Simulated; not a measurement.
# Li3VO4 (Pmn2_1): H_i (bond centre, by O), q = +1, part 2 of 2

One charge state (+1) of a hydrogen interstitial in Li3VO4 (Pmn2_1), run in a cell of 128 host atoms with 1 H put in.

Plane-wave PAW DFT, PBEsol; relaxation and single points of a defect supercell at fixed charge in a uniform background.

So far: Set-up; Relaxation, PBEsol.

**3. Single point on the relaxed structure**

Level of this step: plane-wave PAW DFT, PBEsol; single point of a charged defect supercell on the structure relaxed with PBEsol.

This run also reports how far each state near the gap is spread.

qp1.point/input.yaml reads:

```yaml
crystal:
  checkpoint: "../qp1.relax_smeared.run"
  host: checkpoint
total_charge: 1
basis:
  ecutwfc: 420
  xc_grid: 2
hamiltonian:
  xc: pbesol
kpoints:
  mp_grid: { grid: [1, 1, 1] }
scf:
  occupations: { method: fermi_dirac, width: 0.01 }
  max_iter: 100
output:
  forces: true
  eigenvalues: true
  charged_corrections:
    epsilon: [3.25, 3.13, 3.33]
    static_epsilon: [6.65, 6.29, 7.7]
    defect_position: [0.306529, 0.377604, 0.278028]
  eigenstates: { localisation: true }
  populations: true
  band_densities: [{ bands: [v1, v1] }, { bands: [c1, c1] }]
  write_density: true
  write_potential: true
  volumetric_format: npy
checkpoint:
  read: "../qp1.relax_smeared.run"
  write: "../qp1.point.run"
  compress: false
  write_wavefunctions: false
  write_every: 100000
```

Command:

```bash
dft run input.yaml --threads 4 --pin off --max-ram 7536MiB --backend cpu --events-out ev --progress --plain --runs-dir out
```

Numbers of over 12 decimals in the logs are rounded to 6 here.

Output:

```text
[...]
crystal.checkpoint: the structure is that of <dir>, a `relax` run, at its step 20: its result, under pbesol at a charge of 1 e; 129 atoms read, 0 with a starting moment; crystal.structure_sha256 for this input is
[...]
Crystal: 129 atoms, lattice volume = 1340.950 Å³
Basis set: ecut = 420 eV, 26219 PW (Γ), exchange–correlation on 180×150×144 points (8 copies of the dense FFT grid, shifted against one another)
Bands: 497, of which v1, the nominal top of the filled ones, is band 368 counted from 1 (367 counted from 0)
Symmetry: 1 space group operations
[...]
k-points: 1
[...]
SCF iter   1: F=—  HF=-91967.433367 eV  |F-HF|=—  |Δ(HF+E_count)|=         —  Δρ=2.67e-6  dr2=9.64e-8  ethr=4.14e-11  ⟨swp⟩=3.0  Hψ=1182  notcnv=0
[...]
SCF iter   2: F=-91967.433367 eV  HF=-91967.433367 eV  |F-HF|=2.06e-8  |Δ(HF+E_count)|=   1.98e-9  Δρ=1.77e-6  dr2=5.46e-8  ethr=1.31e-11  ⟨swp⟩=6.0  Hψ=2162  notcnv=0
SCF 1 converged in 2 iterations: F = -91967.433367 eV  dr2 = 5.46e-8
[...]
SCF converged after 2 iterations
Free energy (F): -91967.433367 eV
[...]
Internal energy: -91967.433367 eV  (E = F + TS)
E sigma→0 (E₀):  -91967.433367 eV
Fermi energy:    4.796922 eV
[...]
--- Forces (eV/Å), atoms counted from 1 ---
  atom   1  Li    -0.00014837    -0.00014420    -0.00012512
  atom   2  Li    -0.00021886    -0.00008591     0.00003077
  atom   3  Li     0.00032442    -0.00032296    -0.00013291
  atom   4  Li     0.00031127    -0.00014986    -0.00001944
  [... 3 atoms left out ...]
  atom   8  V     -0.00182413     0.00007774    -0.00079797
  [... 3 atoms left out ...]
  atom  12  O      0.00011719     0.00036267     0.00029896
  atom  13  O      0.00152208     0.00105660     0.00031315
  [... 2 atoms left out ...]
  atom  16  O      0.00030050    -0.00014411     0.00006806
  [... 15 atoms left out ...]
  atom  32  O      0.00063582    -0.00014102    -0.00115062
  [... 13 atoms left out ...]
  atom  46  O     -0.00003388     0.00038998     0.00033395
  [... 23 atoms left out ...]
  atom  70  Li     0.00082946     0.00072189    -0.00007988
  [... 58 atoms left out ...]
  atom 129  H     -0.00090423    -0.00211626    -0.00149004
  max |Σ_I F_I| component: 1.86e-4 eV/Å
[...]
F Makov-Payne    = n/a  (the rows are of the electrons' constant alone; dft place-levels tells what screens the charge)
[...]
--- Band table (eV) ---
[...]
--- Löwdin populations: 129 sites ---
  site symbol       q [e]
     0     Li      2.2589
     1     Li      2.2591
     2     Li      2.2581
     3     Li      2.2591
  [... 3 atoms left out ...]
     7      V     11.6456
  [... 3 atoms left out ...]
    11      O      6.7345
    12      O      6.7433
  [... 2 atoms left out ...]
    15      O      6.7296
  [... 15 atoms left out ...]
    31      O      6.7991
  [... 13 atoms left out ...]
    45      O      6.7189
  [... 23 atoms left out ...]
    69     Li      2.2539
  [... 58 atoms left out ...]
   128      H      0.6547
  spilling = 0.006056 (of n_electrons = 736.000000)
--- Band densities, each state counted as filled ---
  window                                       electrons  max residual (eV)  cut levels
  bands: [v1, v1]                               2.000000             3.1e-9           0
  bands: [c1, c1]                               2.000000             7.7e-5           0
```

Elapsed: 12 s, on 4 threads of Intel Xeon Platinum 8375C at 2.90GHz (Ice Lake), shared host; peak memory 2.2 GiB.

From eigenstates.tsv, first k-point; energies on the run's zero. The participation number counts the atoms that a state is spread over, of 129; bands count from 0.

```
spin  band  energy (eV)  occupation  participation  largest share on  share
both   362        3.034        2.00           40.2              O125   0.07
both   363        3.077        2.00           34.3                O9   0.07
both   364        3.091        2.00           29.6              O108   0.08
both   365        3.120        2.00           35.6               O75   0.06
both   366        3.129        2.00           27.0              O125   0.09
both   367        3.155        2.00           42.3               O78   0.05
both   368        6.438        0.00            2.1                V8   0.67
both   369        6.569        0.00            2.1                V8   0.67
both   370        7.036        0.00            3.8               V24   0.47
both   371        7.052        0.00            4.5               V24   0.38
both   372        7.078        0.00            5.0               V24   0.34
```

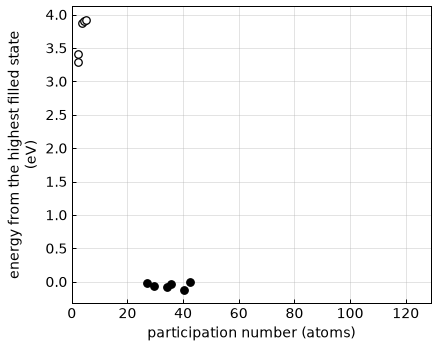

States next to the filling edge at the first k-point: energy against spread. Filled marks are occupied, open marks empty.

Under PBEsol at the zone centre alone, the highest filled state is spread over 42 of 129 atoms, and the lowest empty one, 3.28 eV above it, is spread over 2 of 129 atoms.

Löwdin populations of the atoms near the centre, and their excess over far atoms of the same element, which can also hold differences between inequivalent host sites (the log counts sites from 0):

```
atom  distance from the centre (Å)  electrons  excess
  V8                          0.88     11.646  -0.028
 O13                          0.98      6.743  -0.068
H129                          1.71      0.655       -
 O16                          2.11      6.730  -0.082
 O12                          2.12      6.735  -0.077
 O46                          2.19      6.719  -0.092
 Li3                          2.50      2.258  -0.001
Li70                          2.67      2.254  -0.006
```

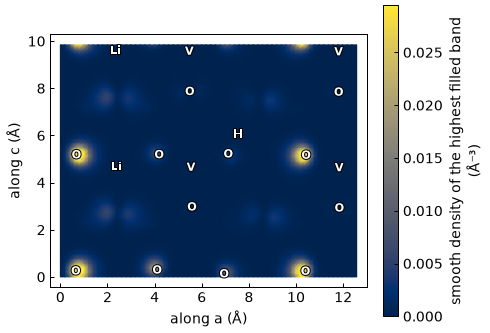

Smooth density of the highest filled band in the ac plane at fractional y = 0.378, through the centre, with atoms of Li and V and O and H within 0.45 Å of it.

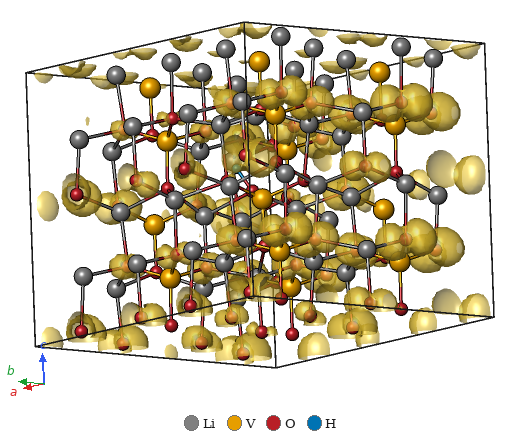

Surface of smooth density of the highest filled band = 0.0067 Å⁻³, which holds about 70 % of the integral of its size.

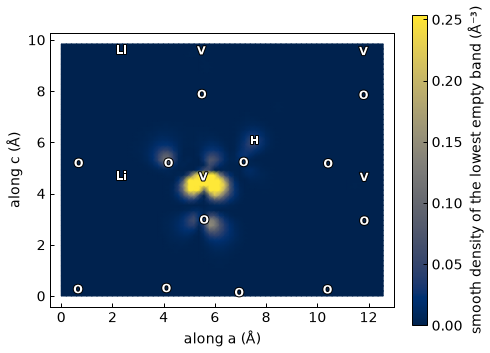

Smooth density of the lowest empty band in the ac plane at fractional y = 0.378, through the centre, with atoms of Li and V and O and H within 0.45 Å of it.

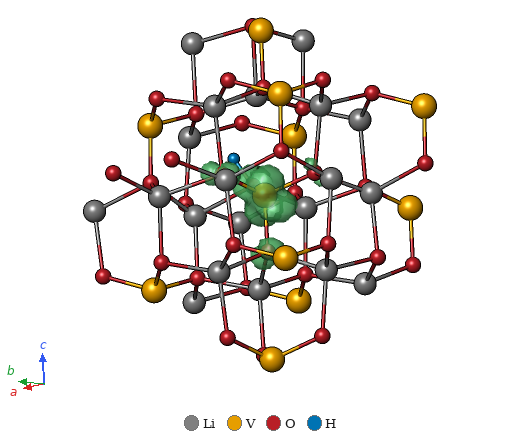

Surface of smooth density of the lowest empty band = 0.11 Å⁻³, which holds about 70 % of the integral of its size. Atoms within 5.5 Å of the centre are drawn.

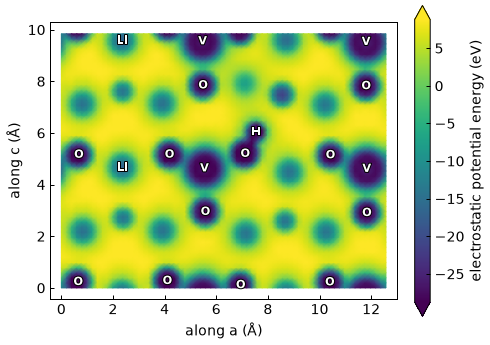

Electrostatic potential energy in the ac plane at fractional y = 0.378, through the centre, with atoms of Li and V and O and H within 0.45 Å of it. With pseudopotentials it is smooth inside the atoms' cores, unlike the true potential.

From the caveats of place-levels on the PBEsol run of this state at the zone centre alone, each cut to its opening words:

- charge +1: it parts from the run at its places by a charge that spreads by about 2.5 Å along one vector (1.7 Å or more is wide), by its potential at epsilon [3.25, 3.13, [...]
- charge +1: its only k-point is the zone centre, where a defect's energies can be off by tenths of an eV or more
- charge +1: its displacements don't fall off away from the defect: farther atoms stand 0.013 Å off the host's places

**4. Outcome**

```
charge                                                                 : +1
total moment                                                           : none, the run has no spin polarisation
energy gained in the first finished relaxation of this state as set up : 19.18 eV, from the start as set up
largest displacement from the places given at the start                : 1.71 Å
neighbours of H129                                                     : O 1.00, O 1.86, Li 2.02, Li 2.09, V 2.47, O 2.62, V 2.68 Å
highest filled state at the first k-point                              : spread over 42 of 129 atoms
lowest empty state at the first k-point                                : 3.28 eV above it, spread over 2 of 129 atoms
```

What this shows: At charge +1 the cell relaxes by 19.18 eV from its start (a figure that depends in part on that start) in its first finished relaxation; after the last one (PBEsol) atoms stand up to 1.71 Å from the places given at the start; at the first k-point the highest filled state is spread over 42 of 129 atoms and the lowest empty one lies 3.28 eV above it. place-levels (PBEsol) holds charge +1 at 0 μB. The energy fell by 19.175 eV from the randomly displaced start; against the sites as typed, H129 ends farthest off, by 1.71 Å. H129 ends 1.71 Å from where it was put, so the defect's name tells the start alone. Against a neutral run at the same places, place-levels reads the difference in charge as wide (2.50 Å where it is widest against the cell, wide from 1.70 Å); the carrier so read can be that of either run. Keep in mind: sampling at the zone centre alone can move energies of charged and open-shell states by tenths of an eV or more in cells of this size; PBEsol makes the gap too small and tends to spread out bound carriers.

[Logs are printed without paths, hosts, clocks, repeated set-up lines and the standing remarks that a program may print on its own settings, such as how far it seeks lower states.]

[Hosts, paths, dates, database ids (printed as entryN), source tags and the programs' standing remarks are cut or masked in the printed files.]

[A defect's name tells the site on which it was built; relaxed atoms can leave that site.]

[For some hosts the program warned that the k-mesh of the response run may be too coarse for force constants and the static dielectric constant; such warnings are not shown here.]
